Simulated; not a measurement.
# Run report: Pd, geometry relaxation

- system: Pd (R-3m, 4 atoms in the cell)
- method: DFT PBE+D3(BJ), scalar-relativistic, plane waves, PAW, no spin polarisation

The structure derives from an entry of the Crystallography Open Database. It belongs to a series of runs on one base structure; here: film's bulk on the substrate's plane, third vector and atoms relaxed. Figures and captions count atoms from 1; the log counts them from 0 in places.

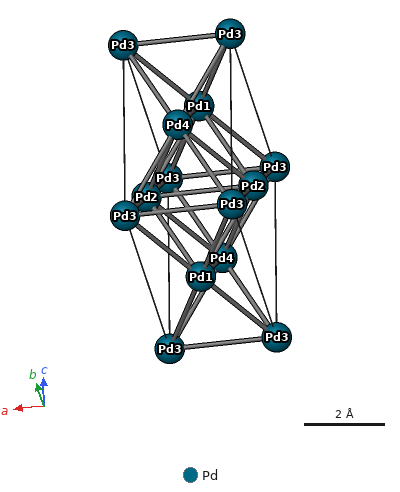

*The structure as given in the input (ball-and-stick view of the reduced cell, seen at an oblique angle; atoms are numbered from 1 in the order of the input).*

Near neighbours in the crystal (not all of them lie inside the picture): Pd has 12 Pd at 2.73 to 2.76 Å.

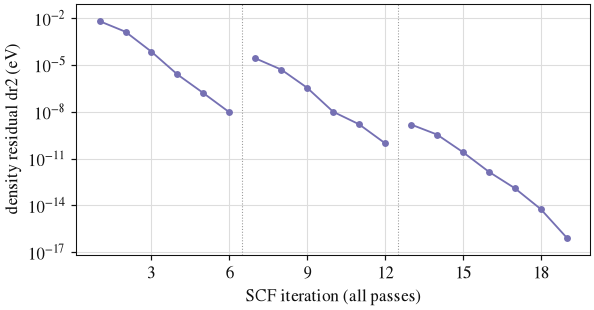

*Convergence of the self-consistent field: density residual dr2 against the SCF iteration. The dotted lines part the SCF passes of the relaxation: geometry steps, rejected trials and re-solves on a re-selected basis.*

The passes take 6, 6 and 7 iterations.

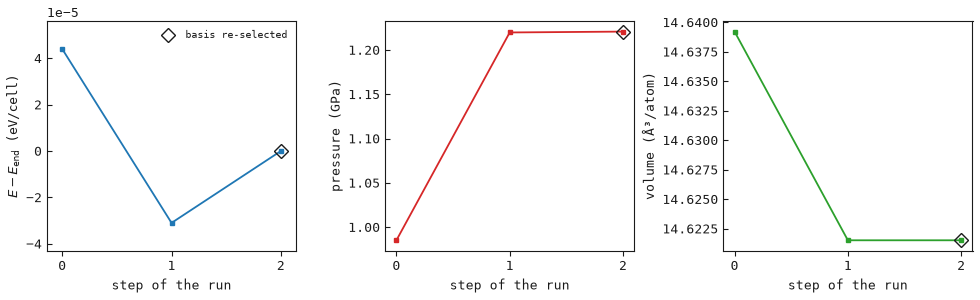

*Progress of the relaxation, step by step (the first geometry is step 0 here and step 1 in the log).*

After 1 geometry step the energy has fallen by 0.1 meV per cell of the calculation. All forces vanish by symmetry, so only the cell relaxes. The pressure goes from 0.99 to 1.22 GPa. The atoms keep their places relative to the cell (all moves are under 0.005 Å). A last SCF at the same geometry on a re-selected plane-wave basis shifts the energy by +0.0 meV per cell of the calculation.

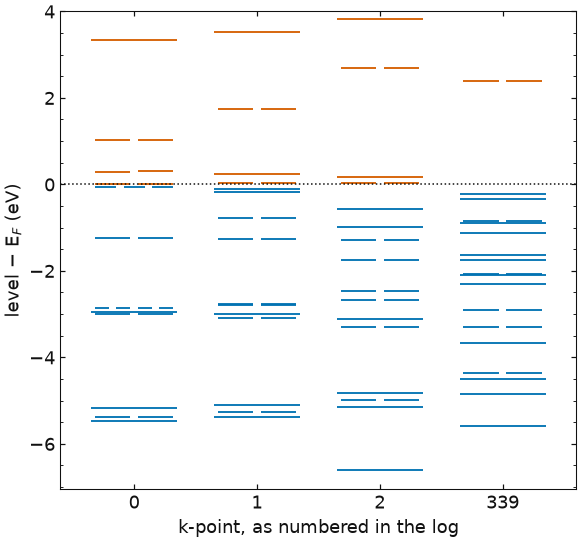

*Kohn–Sham levels near the Fermi level (dotted) at the few k-points that the log prints; levels within 0.02 eV of each other stand side by side.*

The system is metallic on the full mesh.

The input and output of the run follow.

## Input file
```yaml
crystal:
  lattice:
    - [5.4684362387, 0.0, 0.0]
    - [-2.7342181194, 4.7358047017, 0.0]
    - [-1.3671090597, 0.7893007836, 2.261104655]
  atoms:
    - { symbol: Pd, position: [0.0, 0.5, 0.0] }
    - { symbol: Pd, position: [0.5, 0.5, 0.0] }
    - { symbol: Pd, position: [0.0, 0.0, 0.0] }
    - { symbol: Pd, position: [0.5, 0.0, 0.0] }
basis:
  ecutwfc: 420
kpoints:
  mp_grid: { grid: [9, 9, 15] }
hamiltonian:
  xc: pbe
  dispersion: d3bj
scf:
  occupations: { method: gaussian, width: 0.1 }
output:
  forces: true
  stress: true
  eigenvalues: true
relax:
  adjacent_minimum: "off"
  f_tol: 0.01
  max_steps: 50
  cell: { fix: [a, b, gamma], stress_tol: 0.1 }
```

Launched with:
```bash
dft run input.yaml --threads 4 --pin off --max-ram 10240MiB --backend cpu --events-out ev --progress --plain --runs-dir out
```

## Output
```
Engine: dft, x86_64-unknown-linux-gnu
Pseudopotentials: kind: paw
Pseudopotential: Pd, paw, valence charge 18, recommended cutoff 420 eV (normal), Pd.paw
Functional definition: PBE
  parameter kappa = 0.804
  parameter beta = 0.06672455060314922
  exchange = pbe_x(kappa = kappa, mu = beta*pi^2/3)
  correlation = pbe_c(beta = beta)
Crystal: 4 atoms, lattice volume = 58.557 Å³
Basis set: ecut = 420 eV, 1121 PW (Γ), exchange–correlation on 80×80×40 points (8 copies of the dense FFT grid, shifted against one another)
Bands: 44, of which v1, the nominal top of the filled ones, is band 36 counted from 1 (35 counted from 0)
Symmetry: 16 space group operations
Space group: R-3m (ITA 166), of the structure as read, at distance tolerance 3.9e-5 Å
k-points: 340 of 1215
Non-local potential: Pd, projectors of the file, l = 0: 2, l = 1: 2, l = 2: 2, l = 3: 1
PAW form: soft (Blöchl's): semilocal exchange-correlation on the pseudo side does not see the compensation charge
PAW one-centre angular grid: Pd, 590 points (default); XC on 64 Gauss nodes
Initial density: superposition of atomic densities (neutral atoms: chi_scale 0, normalization atom), corrected by the library's trained network
Initial wavefunctions: pseudopotential atomic-orbital guess
Functional: x = pbe(κ = 0.804, μ = 0.2195149727645171), c = pbe(β = 0.06672455060314922)
SCF iter   1: F=—  HF=-27894.050247 eV  |F-HF|=—  |Δ(HF+E_count)|=         —  Δρ=4.38e-3  dr2=6.63e-3  ethr=1.77e-3  ⟨swp⟩=5.5  Hψ=55472  notcnv=0  defer=296
preconditioner: auto → Kerker (q_TF=auto, 2.824 Å⁻¹)  [metal: Δε(μ)=0.001 eV  Ē_g=9.365 eV  σ=0.100 eV  W_gap=0.00  n_scr=30 (ndim 8)  ℏωp=30.7 eV  f_vac=0.000  D(μ)=8.99/eV (n_scr^D=138)]
SCF iter   2: F=—  HF=-27894.049906 eV  |F-HF|=—  |Δ(HF+E_count)|=   3.41e-4  Δρ=2.16e-3  dr2=1.38e-3  ethr=9.21e-6  ⟨swp⟩=1.1  Hψ=17782  notcnv=0  defer=315
SCF iter   3: F=—  HF=-27894.050054 eV  |F-HF|=—  |Δ(HF+E_count)|=   1.47e-4  Δρ=4.19e-4  dr2=7.25e-5  ethr=1.92e-6  ⟨swp⟩=2.3  Hψ=19184  notcnv=0  defer=315
SCF iter   4: F=—  HF=-27894.050034 eV  |F-HF|=—  |Δ(HF+E_count)|=   1.96e-5  Δρ=8.91e-5  dr2=2.52e-6  ethr=1.01e-7  ⟨swp⟩=2.0  Hψ=18904  notcnv=0  defer=315
SCF iter   5: F=—  HF=-27894.050035 eV  |F-HF|=—  |Δ(HF+E_count)|=   9.46e-7  Δρ=1.99e-5  dr2=1.61e-7  ethr=3.50e-9  ⟨swp⟩=1.9  Hψ=16053  notcnv=0  defer=315
SCF iter   6: F=-27894.050035 eV  HF=-27894.050035 eV  |F-HF|=1.29e-9  |Δ(HF+E_count)|=   3.29e-8  Δρ=5.06e-6  dr2=9.48e-9  ethr=1.39e-10  ⟨swp⟩=7.7  Hψ=49846  notcnv=0
SCF 1 converged in 6 iterations: F = -27894.050035 eV  dr2 = 9.48e-9
  greatest PAW one-centre occupation: 0.999 electrons in one spin orbital (limit 2), on the Pd atom at site 3 (counted from 0), in its partial waves of l = 0
relax step   1: F+E_penalty+E_count = -27894.05003493 eV  Δ(F+E_penalty+E_count) = +0.000e0 eV  max|allowed force component| = 1.262e-29 eV/Å  Δτ_max = 0.0000 Å  P = +0.985 GPa  Ω = 58.557 Å³  fix = [a, b, gamma]  reactions: a +1.617, b +1.617 GPa; gamma -0.907 GPa/rad  (6 SCF iters, dr2 threshold 1.00e-7 eV, accepted)
Crystal: 4 atoms, lattice volume = 58.486 Å³
Initial density: handed on by an earlier stage of this run
Initial wavefunctions: those handed on with the density
iter 1 solved again at ethr=6.99e-8 eV; its pass at ethr=3.10e-3 eV (dr2=5.03e-5 eV) is discarded
SCF iter   1: F=—  HF=-27894.050118 eV  |F-HF|=—  |Δ(HF+E_count)|=         —  Δρ=3.58e-4  dr2=2.74e-5  ethr=6.99e-8  ⟨swp⟩=2.0  Hψ=57098  notcnv=0
preconditioner: auto → Kerker (q_TF=auto, 2.824 Å⁻¹)  [metal: Δε(μ)=0.004 eV  Ē_g=9.366 eV  σ=0.100 eV  W_gap=0.02  n_scr=30 (ndim 8)  ℏωp=30.7 eV  f_vac=0.000  D(μ)=9.03/eV (n_scr^D=138)]
SCF iter   2: F=—  HF=-27894.050112 eV  |F-HF|=—  |Δ(HF+E_count)|=   6.71e-6  Δρ=1.43e-4  dr2=5.20e-6  ethr=3.80e-8  ⟨swp⟩=1.0  Hψ=14960  notcnv=0
SCF iter   3: F=—  HF=-27894.050110 eV  |F-HF|=—  |Δ(HF+E_count)|=   1.28e-6  Δρ=3.25e-5  dr2=3.51e-7  ethr=7.22e-9  ⟨swp⟩=1.0  Hψ=14963  notcnv=0
iter 4 did not close the SCF: its close was put off for the readings that it lacked (scf_convergence_deferred on its scf_iter line)
SCF iter   4: F=-27894.050110 eV  HF=-27894.050110 eV  |F-HF|=2.43e-9  |Δ(HF+E_count)|=   3.10e-8  Δρ=5.99e-6  dr2=1.02e-8  ethr=4.87e-10  ⟨swp⟩=2.2  Hψ=20018  notcnv=0
iter 5 did not close the SCF: its close was put off for the readings that it lacked (scf_convergence_deferred on its scf_iter line)
SCF iter   5: F=-27894.050110 eV  HF=-27894.050110 eV  |F-HF|=3.42e-10  |Δ(HF+E_count)|=  6.11e-10  Δρ=2.04e-6  dr2=1.60e-9  ethr=1.41e-11  ⟨swp⟩=2.2  Hψ=26591  notcnv=0
SCF iter   6: F=-27894.050110 eV  HF=-27894.050110 eV  |F-HF|=1.46e-11  |Δ(HF+E_count)|=  4.66e-10  Δρ=5.09e-7  dr2=9.73e-11  ethr=2.22e-12  ⟨swp⟩=1.0  Hψ=31280  notcnv=0
SCF 2 converged in 6 iterations: F = -27894.050110 eV  dr2 = 9.73e-11
relax step   2: F+E_penalty+E_count = -27894.05011029 eV  Δ(F+E_penalty+E_count) = -7.536e-5 eV  max|allowed force component| = 4.497e-29 eV/Å  Δτ_max = 0.0000 Å  P = +1.220 GPa  Ω = 58.486 Å³  energy of the carried Pulay correction = +3.008e-5 eV  fix = [a, b, gamma]  reactions: a +1.791, b +1.791 GPa; gamma -1.003 GPa/rad  (6 SCF iters, dr2 threshold 1.95e-7 eV, accepted)
Initial wavefunctions: pseudopotential atomic-orbital guess (no wavefunctions were taken with the density)
iter 1 solved again at ethr=3.42e-9 eV; its pass at ethr=3.10e-3 eV (dr2=2.46e-6 eV) is discarded
SCF iter   1: F=—  HF=-27894.050081 eV  |F-HF|=—  |Δ(HF+E_count)|=         —  Δρ=3.75e-6  dr2=1.55e-9  ethr=3.42e-9  ⟨swp⟩=3.3  Hψ=96943  notcnv=0
preconditioner: auto → Kerker (q_TF=auto, 2.824 Å⁻¹)  [metal: Δε(μ)=0.004 eV  Ē_g=9.367 eV  σ=0.100 eV  W_gap=0.02  n_scr=30 (ndim 8)  ℏωp=30.7 eV  f_vac=0.000  D(μ)=9.03/eV (n_scr^D=138)]
SCF iter   2: F=—  HF=-27894.050079 eV  |F-HF|=—  |Δ(HF+E_count)|=   1.53e-6  Δρ=1.84e-6  dr2=3.54e-10  ethr=2.15e-12  ⟨swp⟩=2.1  Hψ=27376  notcnv=0
iter 3 did not close the SCF: its close was put off for the readings that it lacked (scf_convergence_deferred on its scf_iter line)
SCF iter   3: F=-27894.050079 eV  HF=-27894.050079 eV  |F-HF|=1.46e-11  |Δ(HF+E_count)|=  2.87e-10  Δρ=3.60e-7  dr2=2.62e-11  ethr=1.00e-12  ⟨swp⟩=2.0  Hψ=25069  notcnv=0
iter 4 did not close the SCF: its close was put off for the readings that it lacked (scf_convergence_deferred on its scf_iter line)
SCF iter   4: F=-27894.050079 eV  HF=-27894.050079 eV  |F-HF|=0.00e0  |Δ(HF+E_count)|=  1.46e-11  Δρ=5.90e-8  dr2=1.44e-12  ethr=1.00e-12  ⟨swp⟩=1.0  Hψ=14960  notcnv=0
iter 5 did not close the SCF: its close was put off for the readings that it lacked (scf_convergence_deferred on its scf_iter line)
SCF iter   5: F=-27894.050079 eV  HF=-27894.050079 eV  |F-HF|=3.64e-12  |Δ(HF+E_count)|=    0.00e0  Δρ=1.80e-8  dr2=1.27e-13  ethr=1.00e-12  ⟨swp⟩=1.0  Hψ=14960  notcnv=0
iter 6 did not close the SCF: its close was put off for the readings that it lacked (scf_convergence_deferred on its scf_iter line)
SCF iter   6: F=-27894.050079 eV  HF=-27894.050079 eV  |F-HF|=3.64e-12  |Δ(HF+E_count)|=    0.00e0  Δρ=4.56e-9  dr2=5.79e-15  ethr=1.00e-12  ⟨swp⟩=1.0  Hψ=14960  notcnv=0
SCF iter   7: F=-27894.050079 eV  HF=-27894.050079 eV  |F-HF|=3.64e-12  |Δ(HF+E_count)|=    0.00e0  Δρ=6.40e-10  dr2=8.52e-17  ethr=1.00e-12  ⟨swp⟩=1.0  Hψ=31300  notcnv=0
SCF 3 converged in 7 iterations: F = -27894.050079 eV  dr2 = 8.52e-17
relax step   3: F+E_penalty+E_count = -27894.05007901 eV  Δ(F+E_penalty+E_count) = +3.128e-5 eV  max|allowed force component| = 4.970e-29 eV/Å  Δτ_max = 0.0000 Å  P = +1.221 GPa  Ω = 58.486 Å³  fix = [a, b, gamma]  reactions: a +1.792, b +1.792 GPa; gamma -1.004 GPa/rad  stress off target by 7.83e-2 GPa on what of the cell is left free  SCF on the basis re-selected at this cell (its energy is not comparable with the rows above)  (7 SCF iters)
basis re-selected at this cell: Δ(F+E_penalty+E_count) = +3.128e-5 eV, ΔP = +0.001 GPa vs the last step (what re-selecting the basis moved, of the pressure what is left beyond the Pulay correction that the steps carried, after the strain that the cell walked since its last selection, with what the two solves' SCF thresholds leave and, on support functions, any second-order correction that the steps lacked; it is no measure of the basis error at this ecutwfc). This SCF's stress stands 7.83e-2 GPa from its target on what of the cell is left free (relax.cell.stress_tol is 1.00e-1 GPa) and its largest allowed force component is 4.97e-29 eV/Å (relax.f_tol is 1.00e-2 eV/Å): within both
SCF converged after 7 iterations
Free energy (F): -27894.050079 eV
Harris-Foulkes:  -27894.050079 eV  (|F-HF|=3.64e-12)
Internal energy: -27894.004924 eV  (E = F + TS)
E sigma→0 (E₀):  -27894.027501 eV
Entropy (-TS):   -0.045155 eV (-11.289 meV/atom)
Fermi energy:    20.053665 eV
--- Per-component energies (eV) ---
  E_band       = -531.077808
  E_kinetic    = 2057.024712
  E_local      = -6946.739941  (includes V_loc(G=0)·N_el)
  E_nonlocal   = 868.346053
  E_hartree    = 2828.086801
  E_xc         = -676.002960
  E_vxc        = -848.305660  (∫ρ·V_xc dr)
  E_paw        = -15000.856040  (= ΣΔE_a)
  E_vpaw       = -1317.577527  (= ΣTr[D̂ρ^β])
  E_aug_tail   = 0.000953  (compensation charges beyond the density's cutoff)
  E_ewald      = -11021.166908
  E_disp       = -2.697594  (pairwise vdW)
  E_smearing   = -0.045155  (= −TS)
  E_closure    = 0.000000  (closes the sum)
  Σ components = -27894.050079   (vs F -27894.050079, Δ=0.00e0)
--- Forces (eV/Å), atoms counted from 1 ---
  atom   1  Pd     0.00000000    -0.00000000     0.00000000
  atom   2  Pd    -0.00000000    -0.00000000     0.00000000
  atom   3  Pd     0.00000000    -0.00000000     0.00000000
  atom   4  Pd    -0.00000000     0.00000000     0.00000000
  max |Σ_I F_I| component: 4.73e-29 eV/Å
--- Stress (GPa, compression-positive) ---
        1.805429      -0.023144       0.002759
       -0.023144       1.778704      -0.001593
        0.002759      -0.001593       0.078199
  P = ⅓ Tr σ = 1.2208 GPa (12.208 kbar)
--- Band table (eV; the first three rows and the last of 340) ---
  k-point 0: bands = ["-64.1051", "-64.0473", "-64.0473", "-64.0296", "-30.0328", "-30.0328", "-30.0021", "-29.7617", "-29.7534", "-29.6674", "-29.6674", "-29.6511", "-29.6511", "-29.6044", "-29.6015", "-29.5907", "12.8321", "14.5784", "14.6838", "14.6838", "14.8714", "17.0489", "17.0489", "17.0989", "17.1872", "17.1872", "17.2023", "17.2036", "18.8073", "18.8074", "19.9973", "20.0032", "20.0032", "20.0664", "20.0664", "20.3489", "20.3557", "21.0753", "21.0753", "23.3960", "27.4898", "27.4898", "30.8814", "33.1346"]
  k-point 1: bands = ["-64.1028", "-64.0465", "-64.0465", "-64.0303", "-30.0257", "-30.0257", "-29.9945", "-29.7581", "-29.7577", "-29.6715", "-29.6715", "-29.6617", "-29.6617", "-29.6090", "-29.6069", "-29.6039", "12.9920", "14.6693", "14.7921", "14.7921", "14.9574", "16.9682", "16.9682", "17.0458", "17.2529", "17.2542", "17.2867", "17.2867", "18.7858", "18.7858", "19.2804", "19.2804", "19.8739", "19.9488", "20.0733", "20.0733", "20.2966", "21.7942", "21.7942", "23.5875", "27.5922", "27.5922", "31.1764", "32.6776"]
  k-point 2: bands = ["-64.0963", "-64.0443", "-64.0443", "-64.0325", "-30.0066", "-30.0066", "-29.9767", "-29.7676", "-29.7465", "-29.6906", "-29.6906", "-29.6826", "-29.6826", "-29.6600", "-29.6139", "-29.6110", "13.4440", "14.9009", "15.0703", "15.0703", "15.2333", "16.7651", "16.7651", "16.9286", "17.3726", "17.3736", "17.5770", "17.5770", "18.3041", "18.3041", "18.7569", "18.7574", "19.0698", "19.4739", "20.0934", "20.0934", "20.2307", "22.7504", "22.7504", "23.8703", "27.9358", "27.9358", "31.3630", "32.2828"]
  k-point 339: bands = ["-64.0800", "-64.0531", "-64.0466", "-64.0466", "-29.9409", "-29.9409", "-29.8773", "-29.7584", "-29.7584", "-29.7499", "-29.7106", "-29.7105", "-29.6596", "-29.6596", "-29.6545", "-29.6357", "14.4591", "15.2153", "15.5632", "15.6993", "15.6993", "16.3794", "16.7626", "16.7626", "17.1430", "17.1430", "17.7428", "17.9460", "17.9846", "17.9846", "18.3080", "18.4254", "18.9234", "19.1665", "19.2161", "19.2161", "19.7075", "19.8364", "22.4479", "22.4479", "30.8476", "30.8476", "35.0898", "35.0898"]
--- Relaxed structure (2 steps of the walk, 2 accepted, 1 SCFs on fresh bases) ---
  F+E_penalty+E_count = -27894.05007901 eV   max|allowed force component| = 4.970e-29 eV/Å   (the final SCF, on the basis selected at the relaxed cell)
  cell:  # Å, volume = 58.4860 Å³
    - [5.468436229722726, 5.2026524738753065e-9, 0.00031363858538650715]
    - [-2.734218110405732, 4.735804696487537, -0.0003136385578555614]
    - [-1.3669793725254848, 0.7892259086815046, 2.258266682629102]
  atoms:
    - { symbol: Pd, position: [-1.3943856377700292e-17, 0.5, -1.3552527156068805e-20] }
    - { symbol: Pd, position: [0.49999999999999994, 0.49999999999999994, -9.52345156135805e-21] }
    - { symbol: Pd, position: [1.933367682512069e-36, -1.456796266254769e-36, 1.0647063262462696e-35] }
    - { symbol: Pd, position: [0.5, -1.6940658945086007e-21, 0.0] }
```

## Trajectory as extended XYZ (Å, eV, eV/Å), 3 frames, from step=1 to step=3
```
4
Lattice="5.4684 0.0000 0.0000 -2.7342 4.7358 0.0000 -1.3671 0.7893 2.2611" Properties=species:S:1:pos:R:3:forces:R:3 step=1 energy=-27894.05004 pressure_GPa=0.99
Pd   -1.3671    2.3679    0.0000    0.0000   0.0000   0.0000
Pd    1.3671    2.3679    0.0000    0.0000   0.0000   0.0000
Pd    0.0000    0.0000    0.0000    0.0000   0.0000   0.0000
Pd    2.7342    0.0000    0.0000    0.0000   0.0000   0.0000
4
Lattice="5.4684 0.0000 0.0003 -2.7342 4.7358 -0.0003 -1.3670 0.7892 2.2583" Properties=species:S:1:pos:R:3:forces:R:3 step=2 energy=-27894.05011 pressure_GPa=1.22
Pd   -1.3671    2.3679   -0.0002    0.0000   0.0000   0.0000
Pd    1.3671    2.3679    0.0000    0.0000   0.0000   0.0000
Pd    0.0000    0.0000    0.0000    0.0000   0.0000   0.0000
Pd    2.7342    0.0000    0.0002    0.0000   0.0000   0.0000
4
Lattice="5.4684 0.0000 0.0003 -2.7342 4.7358 -0.0003 -1.3670 0.7892 2.2583" Properties=species:S:1:pos:R:3:forces:R:3 step=3 energy=-27894.05008 pressure_GPa=1.22
Pd   -1.3671    2.3679   -0.0002    0.0000   0.0000   0.0000
Pd    1.3671    2.3679    0.0000    0.0000   0.0000   0.0000
Pd    0.0000    0.0000    0.0000    0.0000   0.0000   0.0000
Pd    2.7342    0.0000    0.0002    0.0000   0.0000   0.0000
```

## Key numbers

| quantity | value |
| --- | --- |
| outcome | converged |
| space group (tolerance 0.01 Å) | R-3m (166) |
| electrons treated | 72 |
| free energy | −27894.0501 eV |
| Fermi energy | 20.054 eV |
| gap on the k-point mesh | none (metallic) |
| pressure | 1.22 GPa |
| final volume | 58.49 Å³ |
| largest force (length of the vector) at the end | under 0.001 eV/Å |
| final cell | a = 5.468 Å, b = 5.468 Å, c = 2.755 Å, α = 60.26°, β = 119.74°, γ = 120.00° |
| hardware | 4 threads of AMD EPYC (Zen 3), 64 GiB of memory available, shared host |
| wall time | 28 s (CPU time 1.8 min) |
| peak memory | 0.91 GiB |
